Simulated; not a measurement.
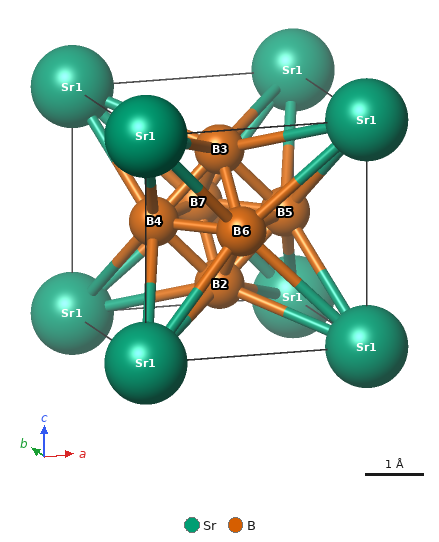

The structure as given in the input (ball-and-stick view of the cell of the calculation, seen slightly off an axis; atoms are numbered from 1 in the order of the input).

# SrB$_{6}$: a changed input and its effect

System: SrB$_{6}$ (Pm-3m, 7 atoms in the cell).
Method of the first run: DFT, PBE, plane waves, PAW, no spin polarisation.

The structure derives from an entry of the Crystallography Open Database. The geometry comes from this level: r2SCAN (a point of a series of volumes). Text and figures count atoms from 1; the logs count them from 0 in places.

## Input, the first run
```yaml
crystal:
  lattice:
    - [4.0735746861, 0.0, 0.0]
    - [0.0, 4.0735746861, 0.0]
    - [0.0, 0.0, 4.0735746861]
  atoms:
    - { symbol: Sr, position: [0.0, 0.0, 0.0] }
    - { symbol: B, position: [0.5, 0.5, 0.2033783097] }
    - { symbol: B, position: [0.5, 0.5, 0.7966216903] }
    - { symbol: B, position: [0.2033783097, 0.5, 0.5] }
    - { symbol: B, position: [0.7966216903, 0.5, 0.5] }
    - { symbol: B, position: [0.5, 0.2033783097, 0.5] }
    - { symbol: B, position: [0.5, 0.7966216903, 0.5] }
kpoints:
  mp_grid: { grid: [2, 2, 2] }
hamiltonian:
  xc: pbe
scf:
  occupations: { method: fermi_dirac, width: 0.02 }
  n_extra_bands: 5
output:
  forces: true
  stress: true
  eigenvalues: true
basis:
  ecutwfc: 260
```

Command:
```bash
dft run input.yaml --threads 2 --pin off --max-ram 3686MiB --backend cpu --events-out ev --progress --plain --runs-dir out
```

Hardware: 2 threads of Arm Neoverse N1, 98 GiB of memory available, shared host.

## Output, shortened to warnings, some set-up lines, iterations and results (the first run)
```
Warning: basis.ecutwfc = 260 eV is below the records' recommended 420 eV, and the density's cutoff is lower with it unless basis.ecutrho_ratio is high enough to keep the records' density cutoff: compare with a run at a higher cutoff
Basis set: ecut = 260 eV, 619 PW (Γ), exchange–correlation on 48×48×48 points (8 copies of the dense FFT grid, shifted against one another)
Symmetry: 48 space group operations
k-points: 4 of 8
Initial density: superposition of atomic densities (neutral atoms: chi_scale 0, normalization atom), corrected by the library's trained network
[...]
SCF iter   1: F=—  HF=-4480.483743 eV  |F-HF|=—  |Δ(HF+E_count)|=         —  Δρ=1.23e-2  dr2=2.09e-1  ethr=1.77e-3  ⟨swp⟩=10.2  Hψ=529  notcnv=0
SCF iter   2: F=—  HF=-4480.438635 eV  |F-HF|=—  |Δ(HF+E_count)|=   4.51e-2  Δρ=5.71e-3  dr2=3.03e-2  ethr=7.45e-4  ⟨swp⟩=2.2  Hψ=128  notcnv=0  defer=3
SCF iter   3: F=—  HF=-4480.439465 eV  |F-HF|=—  |Δ(HF+E_count)|=   8.30e-4  Δρ=3.27e-3  dr2=1.62e-2  ethr=1.08e-4  ⟨swp⟩=2.2  Hψ=114  notcnv=0  defer=3
SCF iter   4: F=—  HF=-4480.439138 eV  |F-HF|=—  |Δ(HF+E_count)|=   3.27e-4  Δρ=2.50e-3  dr2=1.01e-2  ethr=5.78e-5  ⟨swp⟩=2.0  Hψ=116  notcnv=0  defer=3
SCF iter   5: F=—  HF=-4480.439101 eV  |F-HF|=—  |Δ(HF+E_count)|=   3.68e-5  Δρ=2.34e-3  dr2=8.91e-3  ethr=3.60e-5  ⟨swp⟩=1.0  Hψ=73  notcnv=0  defer=3
SCF iter   6: F=—  HF=-4480.438446 eV  |F-HF|=—  |Δ(HF+E_count)|=   6.55e-4  Δρ=1.51e-3  dr2=3.86e-3  ethr=3.18e-5  ⟨swp⟩=1.0  Hψ=73  notcnv=0  defer=3
SCF iter   7: F=—  HF=-4480.437950 eV  |F-HF|=—  |Δ(HF+E_count)|=   4.96e-4  Δρ=3.17e-5  dr2=1.30e-6  ethr=1.38e-5  ⟨swp⟩=1.2  Hψ=81  notcnv=0  defer=3
SCF iter   8: F=—  HF=-4480.437960 eV  |F-HF|=—  |Δ(HF+E_count)|=   9.92e-6  Δρ=2.13e-5  dr2=4.96e-7  ethr=4.63e-9  ⟨swp⟩=2.8  Hψ=134  notcnv=0  defer=3
SCF iter   9: F=-4480.437960 eV  HF=-4480.437960 eV  |F-HF|=2.25e-8  |Δ(HF+E_count)|=   6.15e-8  Δρ=8.75e-6  dr2=4.85e-8  ethr=3.57e-10  ⟨swp⟩=6.8  Hψ=383  notcnv=0
SCF 1 converged in 9 iterations: F = -4480.437960 eV  dr2 = 4.85e-8
SCF converged after 9 iterations
Free energy (F): -4480.437960 eV
Harris-Foulkes:  -4480.437960 eV  (|F-HF|=2.25e-8)
Internal energy: -4480.423594 eV  (E = F + TS)
E sigma→0 (E₀):  -4480.430777 eV
Entropy (-TS):   -0.014366 eV (-2.052 meV/atom)
Fermi energy:    9.655814 eV
--- Per-component energies (eV) ---
  E_band       = -2.573471
  E_kinetic    = 561.273829
  E_local      = -703.972624  (includes V_loc(G=0)·N_el)
  E_nonlocal   = 268.683955
  E_hartree    = 164.112492
  E_xc         = -373.295373
  E_vxc        = -400.315474  (∫ρ·V_xc dr)
  E_paw        = -3166.248887  (= ΣΔE_a)
  E_vpaw       = -56.470812  (= ΣTr[D̂ρ^β])
  E_aug_tail   = -0.000110  (compensation charges beyond the density's cutoff)
  E_ewald      = -1230.976876
  E_smearing   = -0.014366  (= −TS)
  E_closure    = -0.000000  (closes the sum)
  Σ components = -4480.437960   (vs F -4480.437960, Δ=0.00e0)
--- Forces (eV/Å), atoms counted from 1 ---
  atom   1  Sr     0.00000000    -0.00000000     0.00000000
  atom   2  B     -0.00000000    -0.00000000    -1.58913115
  atom   3  B     -0.00000000    -0.00000000     1.58913115
  atom   4  B     -1.58913115     0.00000000     0.00000000
  atom   5  B      1.58913115    -0.00000000     0.00000000
  atom   6  B     -0.00000000    -1.58913115     0.00000000
  atom   7  B     -0.00000000     1.58913115     0.00000000
  max |Σ_I F_I| component: 8.88e-16 eV/Å
--- Stress (GPa, compression-positive) ---
       15.385169       0.000000       0.000000
        0.000000      15.385169       0.000000
        0.000000       0.000000      15.385169
  P = ⅓ Tr σ = 15.3852 GPa (153.852 kbar)
```

The input of the second run differs as follows (lines with − go, lines with + come):
```diff
-    - [4.0735746861, 0.0, 0.0]
-    - [0.0, 4.0735746861, 0.0]
-    - [0.0, 0.0, 4.0735746861]
+    - [4.2434998112, 0.0, 0.0]
+    - [0.0, 4.2434998112, 0.0]
+    - [0.0, 0.0, 4.2434998112]
```

Predict how the results change.

With the same functional and potentials, the second run lies 32.7 meV per atom lower. The gap on the mesh goes from 0.06 to 0.01 eV. The pressure goes from 15.39 to −4.23 GPa. The largest force goes from 1.589 to 0.049 eV/Å. The volume per atom goes from 9.66 to 10.92 Å³. The SCF takes 7 iterations against 9. The plane waves at Γ go from 619 to 739.

## Output, shortened to warnings, some set-up lines, iterations and results (the second run)
```
Warning: basis.ecutwfc = 260 eV is below the records' recommended 420 eV, and the density's cutoff is lower with it unless basis.ecutrho_ratio is high enough to keep the records' density cutoff: compare with a run at a higher cutoff
Basis set: ecut = 260 eV, 739 PW (Γ), exchange–correlation on 48×48×48 points (8 copies of the dense FFT grid, shifted against one another)
Symmetry: 48 space group operations
k-points: 4 of 8
Initial density: superposition of atomic densities (neutral atoms: chi_scale 0, normalization atom), corrected by the library's trained network
[...]
SCF iter   1: F=—  HF=-4480.663772 eV  |F-HF|=—  |Δ(HF+E_count)|=         —  Δρ=7.32e-3  dr2=4.59e-2  ethr=1.77e-3  ⟨swp⟩=11.5  Hψ=560  notcnv=0
SCF iter   2: F=—  HF=-4480.664710 eV  |F-HF|=—  |Δ(HF+E_count)|=   9.38e-4  Δρ=3.25e-3  dr2=2.57e-3  ethr=1.64e-4  ⟨swp⟩=2.0  Hψ=116  notcnv=0  defer=1
SCF iter   3: F=—  HF=-4480.666803 eV  |F-HF|=—  |Δ(HF+E_count)|=   2.09e-3  Δρ=1.29e-3  dr2=4.35e-4  ethr=9.19e-6  ⟨swp⟩=1.8  Hψ=86  notcnv=0  defer=3
SCF iter   4: F=—  HF=-4480.667129 eV  |F-HF|=—  |Δ(HF+E_count)|=   3.26e-4  Δρ=1.26e-4  dr2=1.55e-5  ethr=1.55e-6  ⟨swp⟩=2.0  Hψ=117  notcnv=0  defer=3
SCF iter   5: F=—  HF=-4480.667050 eV  |F-HF|=—  |Δ(HF+E_count)|=   7.93e-5  Δρ=3.39e-5  dr2=8.09e-7  ethr=5.54e-8  ⟨swp⟩=2.2  Hψ=128  notcnv=0  defer=3
SCF iter   6: F=—  HF=-4480.667050 eV  |F-HF|=—  |Δ(HF+E_count)|=   2.64e-7  Δρ=1.53e-5  dr2=3.58e-7  ethr=3.57e-10  ⟨swp⟩=7.8  Hψ=352  notcnv=0
SCF iter   7: F=-4480.667050 eV  HF=-4480.667050 eV  |F-HF|=4.23e-8  |Δ(HF+E_count)|=   2.86e-8  Δρ=5.98e-6  dr2=8.04e-8  ethr=3.57e-10  ⟨swp⟩=3.0  Hψ=235  notcnv=0
SCF 1 converged in 7 iterations: F = -4480.667050 eV  dr2 = 8.04e-8
SCF converged after 7 iterations
Free energy (F): -4480.667050 eV
Harris-Foulkes:  -4480.667050 eV  (|F-HF|=4.23e-8)
Internal energy: -4480.646504 eV  (E = F + TS)
E sigma→0 (E₀):  -4480.656777 eV
Entropy (-TS):   -0.020546 eV (-2.935 meV/atom)
Fermi energy:    8.526683 eV
--- Per-component energies (eV) ---
  E_band       = -35.826555
  E_kinetic    = 543.366521
  E_local      = -754.116947  (includes V_loc(G=0)·N_el)
  E_nonlocal   = 265.937986
  E_hartree    = 178.751745
  E_xc         = -367.603643
  E_vxc        = -392.878083  (∫ρ·V_xc dr)
  E_paw        = -3165.297961  (= ΣΔE_a)
  E_vpaw       = -55.636946  (= ΣTr[D̂ρ^β])
  E_aug_tail   = -0.000108  (compensation charges beyond the density's cutoff)
  E_ewald      = -1181.684097
  E_smearing   = -0.020546  (= −TS)
  E_closure    = -0.000000  (closes the sum)
  Σ components = -4480.667050   (vs F -4480.667050, Δ=0.00e0)
--- Forces (eV/Å), atoms counted from 1 ---
  atom   1  Sr    -0.00000000     0.00000000     0.00000000
  atom   2  B      0.00000000    -0.00000000    -0.04870105
  atom   3  B      0.00000000    -0.00000000     0.04870105
  atom   4  B     -0.04870105    -0.00000000     0.00000000
  atom   5  B      0.04870105     0.00000000     0.00000000
  atom   6  B      0.00000000    -0.04870105     0.00000000
  atom   7  B     -0.00000000     0.04870105     0.00000000
  max |Σ_I F_I| component: 2.08e-17 eV/Å
--- Stress (GPa, compression-positive) ---
       -4.233393      -0.000000       0.000000
        0.000000      -4.233393       0.000000
        0.000000       0.000000      -4.233393
  P = ⅓ Tr σ = -4.2334 GPa (-42.334 kbar)
```

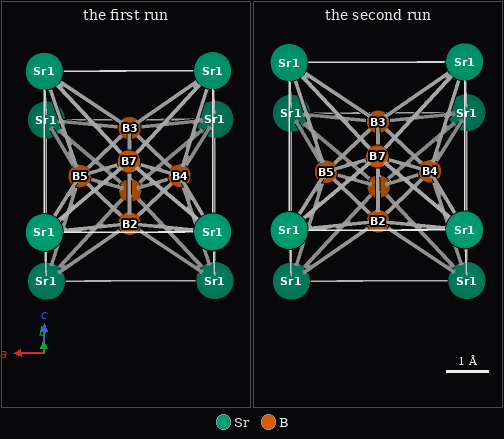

The two input geometries at one scale (ball-and-stick view of the cell of the calculation, seen at an oblique angle). The atoms keep their places relative to the cell (all moves are under 0.005 Å). The drawn cell changes as follows: a = b = c 4.074 → 4.243 Å (+4.2 %); the volume changes by +13.0 %. Among the contacts that change: B–Sr 2.997 → 3.122 Å, B–B 1.709 → 1.780 Å, B–B 1.657 → 1.726 Å.

## The two runs side by side

```csv
quantity,the first run,the second run
outcome,converged,converged
free energy per atom (eV),−640.0626,−640.0953
"energy per atom, smearing taken to zero (eV)",−640.0615,−640.0938
gap on the mesh (eV),0.06,0.01
pressure (GPa),15.39,−4.23
volume per atom (Å³),9.66,10.92
largest force (eV/Å),1.589,0.049
SCF iterations,9,7
irreducible k-points,4,4
plane waves at Γ,619,739
wall time (shared host),0.61 s,0.6 s
```

For both runs: Warnings: the cutoff is below the recommended one. The k-point mesh is coarse for a cell of this size, so the results may not be converged.
